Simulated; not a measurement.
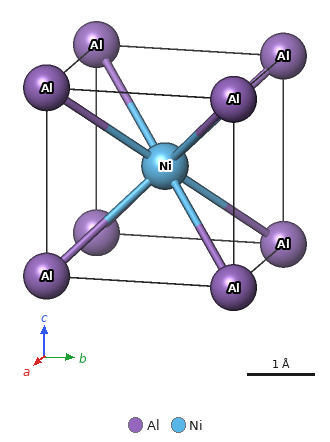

*The structure as given in the input (ball-and-stick view of the cell of the calculation, seen slightly off an axis).*

Near neighbours in the crystal (not all of them lie inside the picture): Al has 8 Ni at 2.52 Å; Ni has 8 Al at 2.52 Å.

AlNi: single-point calculation

- system: AlNi (Pm-3m, 2 atoms in the cell)
- method: DFT PBE, scalar-relativistic, plane waves, PAW, spin-polarised

The structure derives from a Materials Project entry. It belongs to a series of runs on one base structure; here: the second end member.

**Input**
```yaml
crystal:
  lattice:
    - [2.9142091492, 0.0, 0.0]
    - [0.0, 2.9142091492, 0.0]
    - [0.0, 0.0, 2.9142091492]
  atoms:
    - { symbol: Al, position: [0.0, 0.0, 0.0] }
    - { symbol: Ni, position: [0.5, 0.5, 0.5], spin: 2.0 }
basis:
  ecutwfc: 420
kpoints:
  mp_grid: { grid: [6, 6, 6] }
hamiltonian:
  xc: pbe
scf:
  occupations: { method: gaussian, width: 0.1 }
  lower_state_search: "off"
output:
  forces: true
  stress: true
  eigenvalues: true
  populations: true
magnetization:
  spin_polarized: true
```

Run on 2 threads of Arm Neoverse V2, 24 GiB of memory available, shared host.

Run as:
```bash
dft run input.yaml --threads 2 --pin off --max-ram 5120MiB --backend cpu --events-out ev --progress --plain --runs-dir out
```

**Log**
```
Engine: dft, aarch64-unknown-linux-gnu
Pseudopotentials: kind: paw
Pseudopotential: Al, paw, valence charge 3, recommended cutoff 420 eV (normal), Al.paw
Pseudopotential: Ni, paw, valence charge 18, recommended cutoff 420 eV (normal), Ni.paw
Functional definition: PBE
  parameter kappa = 0.804
  parameter beta = 0.06672455060314922
  exchange = pbe_x(kappa = kappa, mu = beta*pi^2/3)
  correlation = pbe_c(beta = beta)
Crystal: 2 atoms, lattice volume = 24.749 Å³
Basis set: ecut = 420 eV, 461 PW (Γ), exchange–correlation on 40×40×40 points (8 copies of the dense FFT grid, shifted against one another)
Bands: 16, of which v1, the nominal top of the filled ones, is band 11 counted from 1 (10 counted from 0)
Symmetry: 48 space group operations
Space group: Pm-3m (ITA 221), of the structure as read, at distance tolerance 2.9e-5 Å
Magnetic group: BNS 221.92 (UNI 1594), of the structure as read, at distance tolerance 2.9e-5 Å
k-points: 20 of 216
Non-local potential: Al, projectors of the file, l = 0: 2, l = 1: 2, l = 2: 1
Non-local potential: Ni, projectors of the file, l = 0: 3, l = 1: 2, l = 2: 3, l = 3: 1
PAW form: soft (Blöchl's): semilocal exchange-correlation on the pseudo side does not see the compensation charge
PAW one-centre angular grid: Al, 110 points (default); XC on 64 Gauss nodes
PAW one-centre angular grid: Ni, 590 points (default); XC on 64 Gauss nodes
Initial density: superposition of atomic densities (chi_scale 0.1, normalization cell)
Starting moments: Σ|m| = 2 μB on 1 of 2 sites
Initial wavefunctions: pseudopotential atomic-orbital guess
Functional: x = pbe(κ = 0.804, μ = 0.2195149727645171), c = pbe(β = 0.06672455060314922)
SCF iter   1: F=—  HF=-6378.325175 eV  |F-HF|=—  |Δ(HF+E_count)|=         —  Δρ=1.89e-1 (↑8.90e-2 ↓1.89e-1)  dr2=2.48e0  dr2_m=4.31e0  M=0.413 μB ∫|m|=0.519 μB  β_m=0.30  ethr=3.10e-3  ⟨swp⟩=4.5  Hψ=2862  notcnv=0
preconditioner: auto → none  [metal: Δε(μ)=0.062 eV  Ē_g=11.205 eV  σ=0.100 eV  W_gap=0.34  n_scr=6 (ndim 8)  ℏωp=26.9 eV  f_vac=0.000  D(μ)=1.04/eV (n_scr^D=6)  sad-step TF]
SCF iter   2: F=—  HF=-6378.108094 eV  |F-HF|=—  |Δ(HF+E_count)|=   2.17e-1  Δρ=1.31e-1 (↑1.31e-1 ↓1.08e-1)  dr2=2.51e-1  dr2_m=3.21e0  M=0.588 μB ∫|m|=0.741 μB  β_m=0.30  ethr=3.10e-3  ⟨swp⟩=2.4  Hψ=1363  notcnv=0  defer=49
Mixer restart at iter 2: flushing history
spin-set hold released at iteration 2 (the charge has settled, or the pull on large starting moments outlasts its swing): the magnetisation degrees of freedom join the quasi-Newton model from the next iteration; the mixer history was flushed
SCF iter   3: F=—  HF=-6378.230411 eV  |F-HF|=—  |Δ(HF+E_count)|=   1.22e-1  Δρ=1.18e-1 (↑8.72e-2 ↓1.18e-1)  dr2=3.55e-1  dr2_m=2.37e0  M=0.419 μB ∫|m|=0.555 μB  β_m=0.65  ethr=1.19e-3  ⟨swp⟩=2.4  Hψ=1213  notcnv=0  defer=49
SCF iter   4: F=—  HF=-6380.160981 eV  |F-HF|=—  |Δ(HF+E_count)|=    1.93e0  Δρ=1.50e-1 (↑1.50e-1 ↓1.46e-1)  dr2=1.50e1  dr2_m=1.91e-2  M=0.649 μB ∫|m|=0.735 μB  β_m=0.20  ethr=1.19e-3  ⟨swp⟩=3.6  Hψ=1589  notcnv=0  defer=49  recentre
SCF iter   5: F=—  HF=-6378.383521 eV  |F-HF|=—  |Δ(HF+E_count)|=    1.78e0  Δρ=6.39e-2 (↑6.39e-2 ↓5.22e-2)  dr2=3.26e-2  dr2_m=7.60e-1  M=0.326 μB ∫|m|=0.437 μB  β_m=0.43  ethr=1.19e-3  ⟨swp⟩=3.0  Hψ=1716  notcnv=0  defer=40
SCF iter   6: F=—  HF=-6378.499477 eV  |F-HF|=—  |Δ(HF+E_count)|=   1.16e-1  Δρ=9.27e-3 (↑9.27e-3 ↓3.26e-3)  dr2=2.37e-2  dr2_m=4.41e-3  M=0.087 μB ∫|m|=0.107 μB  β_m=0.72  ethr=1.55e-4  ⟨swp⟩=2.1  Hψ=1389  notcnv=0  defer=49
SCF iter   7: F=—  HF=-6378.500544 eV  |F-HF|=—  |Δ(HF+E_count)|=   1.07e-3  Δρ=1.97e-3 (↑1.47e-3 ↓1.97e-3)  dr2=1.30e-3  dr2_m=2.23e-4  M=0.039 μB ∫|m|=0.043 μB  β_m=0.84  ethr=1.13e-4  ⟨swp⟩=1.6  Hψ=777  notcnv=0  defer=49
SCF iter   8: F=—  HF=-6378.500763 eV  |F-HF|=—  |Δ(HF+E_count)|=   2.19e-4  Δρ=1.13e-3 (↑7.81e-4 ↓1.13e-3)  dr2=2.73e-5  dr2_m=2.06e-4  M=0.031 μB ∫|m|=0.033 μB  β_m=0.90  ethr=6.19e-6  ⟨swp⟩=1.9  Hψ=816  notcnv=0  defer=49
SCF iter   9: F=—  HF=-6378.500872 eV  |F-HF|=—  |Δ(HF+E_count)|=   1.08e-4  Δρ=6.63e-4 (↑4.57e-4 ↓6.63e-4)  dr2=7.67e-6  dr2_m=7.09e-5  M=0.020 μB ∫|m|=0.020 μB  β_m=0.95  ethr=1.30e-7  ⟨swp⟩=2.3  Hψ=918  notcnv=0  defer=49
SCF iter  10: F=—  HF=-6378.500943 eV  |F-HF|=—  |Δ(HF+E_count)|=   7.16e-5  Δρ=2.49e-4 (↑2.49e-4 ↓1.44e-4)  dr2=1.95e-6  dr2_m=8.53e-6  M=0.008 μB ∫|m|=0.008 μB  β_m=0.97  ethr=3.65e-8  ⟨swp⟩=2.1  Hψ=947  notcnv=0  defer=49
SCF iter  11: F=—  HF=-6378.500950 eV  |F-HF|=—  |Δ(HF+E_count)|=   6.58e-6  Δρ=1.33e-4 (↑9.84e-5 ↓1.33e-4)  dr2=3.52e-7  dr2_m=3.01e-6  M=-0.003 μB ∫|m|=0.003 μB  β_m=0.97  ethr=9.29e-9  ⟨swp⟩=2.0  Hψ=1011  notcnv=0  defer=49
SCF iter  12: F=—  HF=-6378.500951 eV  |F-HF|=—  |Δ(HF+E_count)|=   1.53e-6  Δρ=3.82e-5 (↑3.33e-5 ↓3.82e-5)  dr2=7.73e-9  dr2_m=2.90e-7  M=-0.001 μB ∫|m|=0.001 μB  β_m=0.98  ethr=4.76e-10  ⟨swp⟩=8.7  Hψ=3136  notcnv=0
iter 13 did not close the SCF: its close was put off for a magnetic moment that had not settled (scf_convergence_deferred on its scf_iter line)
SCF iter  13: F=-6378.500951 eV  HF=-6378.500951 eV  |F-HF|=1.75e-9  |Δ(HF+E_count)|=   1.63e-7  Δρ=7.47e-6 (↑7.47e-6 ↓6.79e-6)  dr2=6.92e-11  dr2_m=1.15e-8  M=-0.000 μB ∫|m|=0.000 μB  β_m=0.99  ethr=3.68e-11  ⟨swp⟩=4.3  Hψ=2108  notcnv=0
iter 14 did not close the SCF: its close was put off for a magnetic moment that had not settled (scf_convergence_deferred on its scf_iter line)
SCF iter  14: F=-6378.500951 eV  HF=-6378.500951 eV  |F-HF|=1.27e-11  |Δ(HF+E_count)|=   7.10e-9  Δρ=6.23e-7 (↑6.23e-7 ↓3.29e-7)  dr2=2.00e-11  dr2_m=5.06e-11  M=-0.000 μB ∫|m|=0.000 μB  β_m=0.99  ethr=1.00e-12  ⟨swp⟩=1.1  Hψ=1886  notcnv=0
SCF iter  15: F=-6378.500951 eV  HF=-6378.500951 eV  |F-HF|=6.37e-12  |Δ(HF+E_count)|=  2.46e-11  Δρ=8.52e-8 (↑6.35e-8 ↓8.52e-8)  dr2=4.39e-12  dr2_m=3.11e-14  M=-0.000 μB ∫|m|=0.000 μB  ethr=1.00e-12  ⟨swp⟩=1.0  Hψ=1448  notcnv=0
WARN: the starting moments were not kept: the SCF closed with an absolute magnetisation of 2.0e-7 μB, where they sum to 2 μB in size (1 site). That is at most 0.1 of that sum. Measured as dr2_m measures the in/out step, that magnetisation stands 9.1e-14 eV from none, at or under the dr2_threshold of 1.0e-7 eV: it is no larger than a step whose dr2_m would equal this threshold. The system may hold no moment; this SCF shows only that its start led to no more than that. To try another start: raise the starting moments (crystal.atoms[].spin, magnetization.per_species, magnetization.initial_magnetization, or on a non-collinear deck that types none of these the spinor_matrix: blocks that start its atoms; where the total moment is fixed, keep their sum and leave initial_magnetization as it is; typed ones take the place of any that the run laid by itself, positive ones on a crystal's lanthanoids without a Hubbard term where scf.initial_density.shell_occupations: [] is typed) or, if the notice of its spin-set hold's release reads "site moments contracting" or "site moments show no strong build", lengthen the hold (scf.mixing.spin_hold: { on: { confirm: 4 } }). Each may lead to a state that holds a moment. A second SCF, from the converged charge density, with the starting moments and any scf.initial_density.shell_occupations laid on it anew, would have followed, and was not run: the deck does not ask for one (magnetization.retry_lost_moments is false, the default). To let it run, set magnetization.retry_lost_moments: true and run the deck again, where that key's refused combinations let it; where memory then withholds it, that run's warning says so.
SCF 1 converged in 15 iterations: F = -6378.500951 eV  dr2 = 4.39e-12
  greatest PAW one-centre occupation: 1.001 electrons in one spin orbital (limit 2), on the Ni atom at site 1 (counted from 0), in its partial waves of l = 1
```

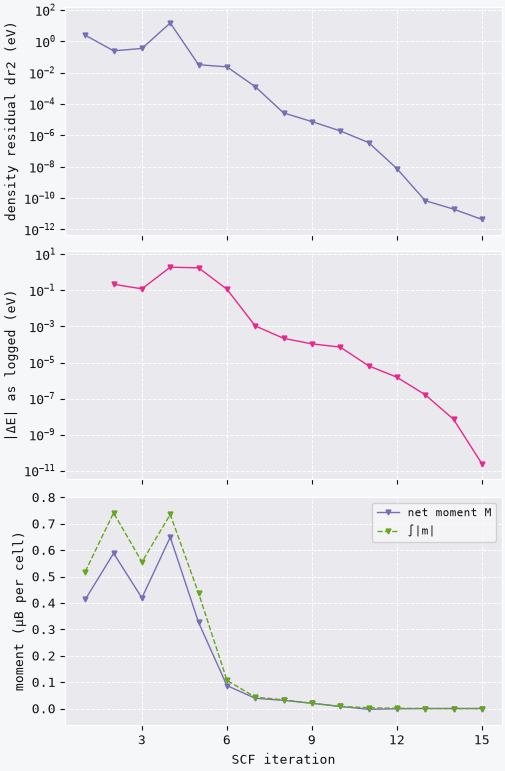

*Convergence of the self-consistent field: density residual dr2, size of the energy change and magnetic moment against the SCF iteration.*

The residual comes down, with one marked jump up, by a factor of about 40, at step 4. The net moment goes from 0.4 to 0.0 μB per cell, and ∫|m| falls to zero.

```
SCF converged after 15 iterations
Magnetization: -0.0000 μB (10.5000 up, 10.5000 down)
Absolute magnetization: 0.0000 μB (∫|ρ↑−ρ↓|, with the PAW one-centre terms)
Spin contamination: 0.0000 ħ² per cell (⟨S²⟩ above its minimum at these occupations)
Per-site moments (μB) at R_I (Å): [(-1.5385981305548352e-8, 1.041058901498647), (-1.6022593552807906e-7, 1.041058901498647)]
Free energy (F): -6378.500951 eV
Harris-Foulkes:  -6378.500951 eV  (|F-HF|=6.37e-12)
Internal energy: -6378.493450 eV  (E = F + TS)
E sigma→0 (E₀):  -6378.497201 eV
Entropy (-TS):   -0.007501 eV (-3.751 meV/atom)
Fermi energy:    13.435054 eV
--- Per-component energies (eV) ---
  E_band       = -346.693080
  E_kinetic    = 309.705024
  E_local      = -4494.157925  (includes V_loc(G=0)·N_el)
  E_nonlocal   = 647.796570
  E_hartree    = 1932.512412
  E_xc         = -125.697465
  E_vxc        = -139.859294  (∫ρ·V_xc dr)
  E_paw        = -2100.411620  (= ΣΔE_a)
  E_vpaw       = -535.202942  (= ΣTr[D̂ρ^β])
  E_aug_tail   = 0.000477  (compensation charges beyond the density's cutoff)
  E_ewald      = -2548.240924
  E_smearing   = -0.007501  (= −TS)
  E_closure    = 0.000000  (closes the sum)
  Σ components = -6378.500951   (vs F -6378.500951, Δ=0.00e0)
--- Forces (eV/Å), atoms counted from 1 ---
  atom   1  Al    -0.00000000     0.00000000    -0.00000000
  atom   2  Ni     0.00000000     0.00000000    -0.00000000
  max |Σ_I F_I| component: 4.88e-29 eV/Å
--- Stress (GPa, compression-positive) ---
       -3.076680       0.000000       0.000000
        0.000000      -3.076680       0.000000
       -0.000000       0.000000      -3.076680
  P = ⅓ Tr σ = -3.0767 GPa (-30.767 kbar)
--- Band table (eV; the first three rows and the last of 40) ---
  k-point 0 ↑: bands = ["-89.8538", "-50.2551", "-50.2551", "-50.2551", "2.4910", "10.3143", "10.3143", "11.9216", "11.9216", "11.9216", "18.7413", "18.7413", "18.7413", "21.3785", "21.3785", "26.5049"]
  k-point 1 ↑: bands = ["-89.8535", "-50.2601", "-50.2548", "-50.2548", "2.9881", "10.2226", "10.4220", "11.7308", "11.7308", "11.9426", "15.7110", "19.3789", "19.3789", "21.4184", "23.7489", "28.4442"]
  k-point 2 ↑: bands = ["-89.8529", "-50.2699", "-50.2540", "-50.2540", "4.4390", "9.1471", "10.6478", "11.3953", "11.3953", "11.9848", "13.2308", "21.0695", "21.0695", "21.5187", "25.5599", "26.7263"]
  k-point 19 ↓: bands = ["-89.8503", "-50.2713", "-50.2713", "-50.2713", "9.4567", "9.4567", "9.4567", "12.4540", "12.4540", "15.3934", "15.3934", "15.3934", "16.7956", "17.7087", "17.7087", "17.7087"]
--- Löwdin populations: 2 sites ---
  site symbol       q [e]    m [muB]
     0     Al      3.3123    -0.0000
     1     Ni     17.5079    -0.0000
  spilling = 0.008559 (of n_electrons = 21.000000)
```

**File populations.tsv**
```
# site	symbol	l	j	q_up	q_dn
# orbitals = lowdin
# n_electrons = 21.000000
# spilling = 0.008559
0	Al	0_3S	-	0.459060	0.459060
0	Al	1_3P	-	1.197093	1.197093
1	Ni	0_3S	-	0.991107	0.991107
1	Ni	0_4S	-	0.261627	0.261627
1	Ni	1_3P	-	2.996570	2.996570
1	Ni	2_3D	-	4.504670	4.504670
```

**Summary**

- outcome: converged
- space group (tolerance 0.01 Å): Pm-3m (221)
- electrons treated: 21
- free energy: −6378.5010 eV
- Fermi energy: 13.435 eV
- gap on the k-point mesh: none (metallic)
- net moment of the cell: 0.00 μB
- integrated absolute moment: 0.00 μB
- pressure: −3.08 GPa
- largest force (length of the vector): under 0.001 eV/Å
- wall time: 1.1 s (CPU time 2 s)
- peak memory: 0.26 GiB

Warnings of the run: some starting moments were not kept.
